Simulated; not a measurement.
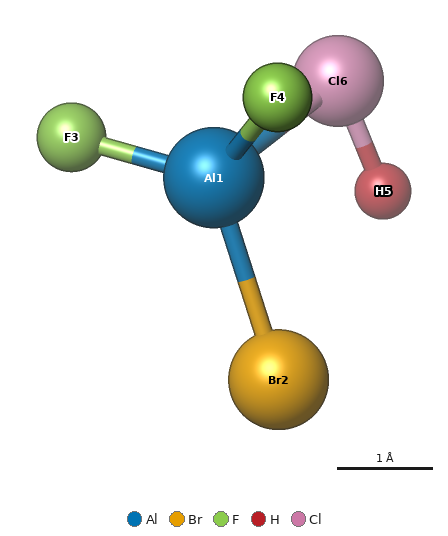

The starting structure (ball-and-stick view, seen at a tilt; atoms are numbered from 1 in the order of the input). Sticks mark near contacts. Bond lengths as drawn: Al–Br 2.26 Å, Al–Cl 2.49 Å, Al–F 1.64 Å and Cl–H 1.29 Å.

Run report: AlHBrClF₂, nudged elastic band

AlHBrClF₂, computed with RKS PBE0-D4/def2-SVP.

Figures and captions count atoms from 1; the log counts them from 0 in places.

### The program's output
```
Functional definition: PBE0
  name "PBE0"
  cite "Adamo & Barone, J. Chem. Phys. 110, 6158 (1999) doi:10.1063/1.478522"
  cite "Perdew, Burke & Ernzerhof, Phys. Rev. Lett. 77, 3865 (1996) doi:10.1103/PhysRevLett.77.3865"
  parent pbe
  parameter a = 0.25
  parameter kappa = 0.804
  parameter beta = 0.06672455060314922
  exchange = (1 - a)*pbe_x(kappa = kappa, mu = beta*pi^2/3) + a*exact_x
  correlation = pbe_c(beta = beta)
998 factors; integrals over basis functions are off by at most 3.3e-4 eV
mean field evaluation 1: about -94579.2487 eV, gradient 4.8e1 eV
mean field evaluation 2: about -94574.1242 eV, gradient 7.6e1 eV
mean field evaluation 4: about -94582.9127 eV, gradient 1.3e0 eV
mean field evaluation 8: about -94582.9316 eV, gradient 1.7e-2 eV
mean field -94582.93156072 eV, -3475.8586242428 hartree, gradient 6.5e-5 eV, S^2 0.000000; 0 other end points of the search recorded, 0 dependent functions left out
the calculation of the forces begins
reference -94582.93158944 eV, -3475.8586252981 hartree; 42, 42 occupied and 59, 59 virtual orbitals, 998 factors
1001 factors; integrals over basis functions are off by at most 8.0e-4 eV
mean field evaluation 16: about -94574.1958 eV, gradient 7.6e1 eV
mean field -94582.89909823 eV, -3475.8574312682 hartree, gradient 3.3e-5 eV, S^2 0.000000; 0 other end points of the search recorded, 0 dependent functions left out
[... from here on the field's lines of each further geometry are left out, up to the last ...]
WARN: NEB end point (image 0): max|allowed force component| = 4.703e-1 eV/Å (the criterion of neb.relax_end_points is 1.000e-2). That is over neb.f_tol: it is no minimum, so the barrier can be far off. Relax it first
WARN: NEB end point (image 6): max|allowed force component| = 4.881e-1 eV/Å (the criterion of neb.relax_end_points is 1.000e-2). That is over neb.f_tol: it is no minimum, so the barrier can be far off. Relax it first
NEB iter   1: max|band force component| = 2.002e0 eV/Å  barrier→ = 1.8150 eV  barrier← = 1.7823 eV  Δτ_max = 0.2000 Å  (181 SCF iters)
NEB iter   2: max|band force component| = 1.479e0 eV/Å  barrier→ = 0.8845 eV  barrier← = 0.8518 eV  Δτ_max = 0.1966 Å  (148 SCF iters)
NEB iter   3: max|band force component| = 4.007e0 eV/Å  barrier→ = 0.3173 eV  barrier← = 0.2846 eV  Δτ_max = 0.1019 Å  (146 SCF iters)
NEB iter   4: max|band force component| = 7.199e-1 eV/Å  barrier→ = 0.1952 eV  barrier← = 0.1625 eV  Δτ_max = 0.0777 Å  (142 SCF iters)
NEB iter   5: max|band force component| = 3.544e-1 eV/Å  barrier→ = 0.1943 eV  barrier← = 0.1616 eV  CI = image 3  Δτ_max = 0.0429 Å  (140 SCF iters)
NEB iter   6: max|band force component| = 7.618e-2 eV/Å  barrier→ = 0.1948 eV  barrier← = 0.1621 eV  CI = image 3  Δτ_max = 0.0121 Å  (136 SCF iters)
the calculation of the forces begins
reference -94582.90555928 eV, -3475.8576687074 hartree; 42, 42 occupied and 59, 59 virtual orbitals, 1000 factors
these checks for a lower state are left out or cut short: stability, starts, cluster_reference, orbital_swaps, neighbouring_geometries, increment
1001 factors; integrals over basis functions are off by at most 7.9e-4 eV
mean field -94582.90534503 eV, -3475.8576608340 hartree, gradient 1.4e-6 eV, S^2 0.000000; 0 other end points of the search recorded, 0 dependent functions left out
the calculation of the forces begins
reference -94582.90537418 eV, -3475.8576619052 hartree; 42, 42 occupied and 59, 59 virtual orbitals, 1001 factors
NEB iter   7: max|band force component| = 3.573e-2 eV/Å  barrier→ = 0.1944 eV  barrier← = 0.1617 eV  CI = image 3  Δτ_max = 0.0000 Å  (832 SCF iters)
```

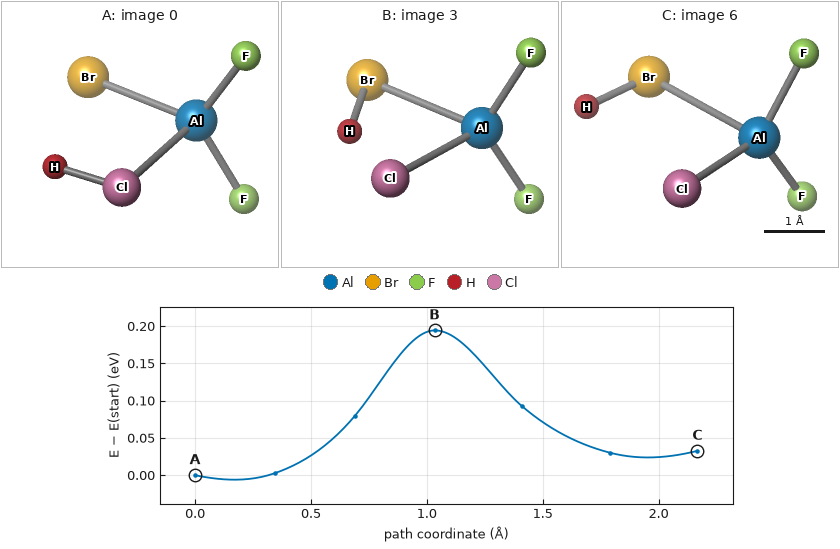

Images of the last band (counted from 0; ball-and-stick, seen at a tilt) above the energy along the path; the line is a cubic interpolation that uses the forces. The highest image is number 3, 0.194 eV above the start and 0.162 eV above the end (the climbing image); the end lies 0.033 eV above the start. The path is 2.17 Å long. The band converged in 7 iterations. The end points carry forces over 0.1 eV/Å, so they aren't fully relaxed minima and the barriers are approximate.

```
Total energy: -94582.87809910 eV, -3475.8566595646 hartree
Atom 0 at    -0.519378    -0.185757    -0.391595 Å, force     0.004782    -0.004392    -0.000071 eV/Å
Atom 1 at     1.675358    -0.971532     0.313742 Å, force    -0.010723     0.019145     0.005806 eV/Å
Atom 2 at    -0.506065     0.216151    -1.994553 Å, force    -0.000936    -0.004201     0.006947 eV/Å
Atom 3 at    -1.710654    -1.137848     0.245251 Å, force     0.005566     0.003104    -0.005132 eV/Å
Atom 4 at     1.141725     0.496166     0.913997 Å, force    -0.011456    -0.012072    -0.013459 eV/Å
Atom 5 at    -0.081084     1.582821     0.913259 Å, force     0.012767    -0.001583     0.005909 eV/Å
Dipole moment:     0.421909     0.096784     0.285414 e Å
```

### The last band as extended XYZ (Å, eV, eV/Å)
```
6
Properties=species:S:1:pos:R:3:forces:R:3 image=0 energy=-94583.07242
Al   -0.3842   -0.4696   -0.4905    0.4326  -0.1106   0.1658
Br    1.5940   -1.4512   -0.0200   -0.0122   0.0460   0.0213
F    -0.5521    0.2839   -1.9377   -0.0410   0.2369  -0.4703
F    -1.7303   -1.0404    0.2529   -0.4254  -0.1953   0.2446
H     1.1158    1.1192    1.2767    0.2166  -0.0862   0.0644
Cl   -0.0433    1.5582    0.9187   -0.1706   0.1092  -0.0257
6
Properties=species:S:1:pos:R:3:forces:R:3 image=1 energy=-94583.06961
Al   -0.4139   -0.4092   -0.4699    0.0293  -0.0292  -0.0019
Br    1.6123   -1.2929    0.0855   -0.0359  -0.0437  -0.0457
F    -0.5655    0.2913   -1.9605    0.0148   0.0119  -0.0179
F    -1.7567   -1.0477    0.2545   -0.0067  -0.0122   0.0220
H     1.1145    0.8885    1.1365    0.0342   0.0571   0.0529
Cl    0.0092    1.5700    0.9541   -0.0356   0.0161  -0.0094
6
Properties=species:S:1:pos:R:3:forces:R:3 image=2 energy=-94582.99283
Al   -0.4491   -0.3161   -0.4326    0.1127  -0.1528  -0.0317
Br    1.6402   -1.1232    0.2031   -0.0403  -0.1224  -0.0957
F    -0.5371    0.2687   -1.9768   -0.0252   0.0197   0.0288
F    -1.7399   -1.0833    0.2598   -0.0054   0.0420  -0.0080
H     1.0735    0.6866    0.9924   -0.1345   0.2589   0.0842
Cl    0.0123    1.5673    0.9541    0.0927  -0.0453   0.0225
6
Properties=species:S:1:pos:R:3:forces:R:3 image=3 energy=-94582.87807
Al   -0.5194   -0.1858   -0.3916    0.0048  -0.0044  -0.0001
Br    1.6754   -0.9715    0.3137   -0.0107   0.0191   0.0058
F    -0.5061    0.2162   -1.9946   -0.0009  -0.0042   0.0069
F    -1.7107   -1.1378    0.2453    0.0056   0.0031  -0.0051
H     1.1417    0.4962    0.9140   -0.0115  -0.0121  -0.0135
Cl   -0.0811    1.5828    0.9133    0.0128  -0.0016   0.0059
6
Properties=species:S:1:pos:R:3:forces:R:3 image=4 energy=-94582.98003
Al   -0.6178   -0.0721   -0.3758   -0.0684   0.1171   0.0344
Br    1.6977   -0.9348    0.3480    0.0216  -0.0195  -0.0002
F    -0.4743    0.1657   -2.0055    0.0003  -0.0383  -0.0108
F    -1.6773   -1.1865    0.2314    0.0085  -0.0291  -0.0257
H     1.3554    0.3684    0.9517    0.1630  -0.0869   0.0352
Cl   -0.2839    1.6592    0.8504   -0.1249   0.0568  -0.0329
6
Properties=species:S:1:pos:R:3:forces:R:3 image=5 energy=-94583.04214
Al   -0.6903   -0.0115   -0.3782   -0.0381  -0.0049  -0.0235
Br    1.6751   -0.9331    0.3368   -0.0049  -0.0015  -0.0035
F    -0.4812    0.1228   -2.0145    0.0134   0.0118  -0.0005
F    -1.6708   -1.2143    0.1974    0.0037   0.0009   0.0174
H     1.6293    0.3071    1.0619    0.0627  -0.0186   0.0225
Cl   -0.4621    1.7290    0.7967   -0.0368   0.0123  -0.0124
6
Properties=species:S:1:pos:R:3:forces:R:3 image=6 energy=-94583.03972
Al   -0.7416    0.0296   -0.3809    0.1295   0.2686   0.2320
Br    1.6361   -0.9284    0.3187    0.0125  -0.0328  -0.0131
F    -0.4679    0.1040   -1.9976    0.0905   0.0362  -0.4881
F    -1.6437   -1.2177    0.1887   -0.2726  -0.3721   0.1871
H     1.8871    0.2101    1.1419   -0.0105   0.0579   0.0293
Cl   -0.6700    1.8024    0.7293    0.0507   0.0422   0.0528
```

The run was set up as follows.

### Input
```yaml
crystal:
  periodic: [false, false, false]
  atoms:
    - {symbol: Al, position_ang: [-0.384213, -0.469646, -0.490520]}
    - {symbol: Br, position_ang: [1.593953, -1.451249, -0.020040]}
    - {symbol: F, position_ang: [-0.552123, 0.283876, -1.937705]}
    - {symbol: F, position_ang: [-1.730264, -1.040399, 0.252933]}
    - {symbol: H, position_ang: [1.115848, 1.119236, 1.276745]}
    - {symbol: Cl, position_ang: [-0.043300, 1.558184, 0.918688]}
basis:
  gaussian: {orbitals: def2-SVP}
hamiltonian: {xc: pbe0, dispersion: d4}
neb:
  images: 5
  climbing: true
  max_iterations: 40
  initial_path: idpp
  final_atoms:
    - {symbol: Al, position_ang: [-0.750519, 0.079528, -0.355537]}
    - {symbol: Br, position_ang: [1.593473, -1.021670, 0.239382]}
    - {symbol: F, position_ang: [-0.523711, 0.186632, -1.977604]}
    - {symbol: F, position_ang: [-1.699506, -1.135014, 0.208668]}
    - {symbol: H, position_ang: [1.930266, 0.077614, 1.085075]}
    - {symbol: Cl, position_ang: [-0.550103, 1.812911, 0.800116]}
```

Launch command:
```bash
dft run in.yaml --threads 4 --pin off --events-out ev --progress --plain --max-ram 9574MiB
```

### Results in brief

```tsv
quantity	value
outcome	converged
highest image above the start	0.194 eV
highest image above the end	0.162 eV
dipole moment (one image of the band)	2.49 D
hardware	4 threads of Arm Neoverse V1, 23 GiB of memory available, shared host
wall time	93 s (CPU time 5.7 min)
peak memory	0.46 GiB
```
